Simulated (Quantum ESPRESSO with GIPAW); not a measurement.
# C₃AsN₃: ¹⁵N shift tensor and powder pattern

C₃AsN₃ in the monoclinic space group C2. GIPAW with PBE, as programmed for Quantum ESPRESSO, gave the shielding tensors, after the atoms had been relaxed in the given cell. The plot shows what one of the N sites, N(1), would give in a powder that doesn't spin, from the shielding tensor alone; couplings to other nuclei are left out, and 13 ppm of broadening is added. No reference line is used, so all values count from the isotropic shift.

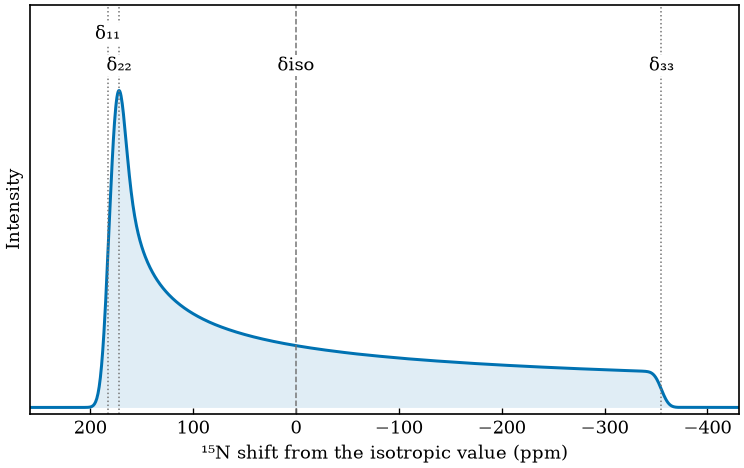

N(1) has one C at 1.17 Å. The pattern begins at δ₁₁ = 183.2 ppm, peaks at δ₂₂ = 172.1 ppm and ends at δ₃₃ = −355.3 ppm: the shifts with the field along each of the tensor's own axes. The span is 538.5 ppm. Fast spinning at the magic angle would gather all this into one line at zero, the mean of the three. The most shielded direction (δ₃₃) points along the short bond to C.

Values given without a source come from calculations.

Measured cost of this study's runs, whether or not they are used above (PBE, AsC3N3, 14 atoms, k-mesh 4×4×3, cutoff 55 Ry), all on 4 MPI ranks of Arm Neoverse V2, shared host:

| program | run | wall time |
| --- | --- | --- |
| Quantum ESPRESSO's pw.x | SCF | 1.7 min |
| Quantum ESPRESSO's gipaw.x | NMR shieldings | 25 min |

Each time is that of one step. Some steps read the files of earlier runs, which need not all be listed here.

[This study's Quantum ESPRESSO runs used a patched development version (8.0dev).]
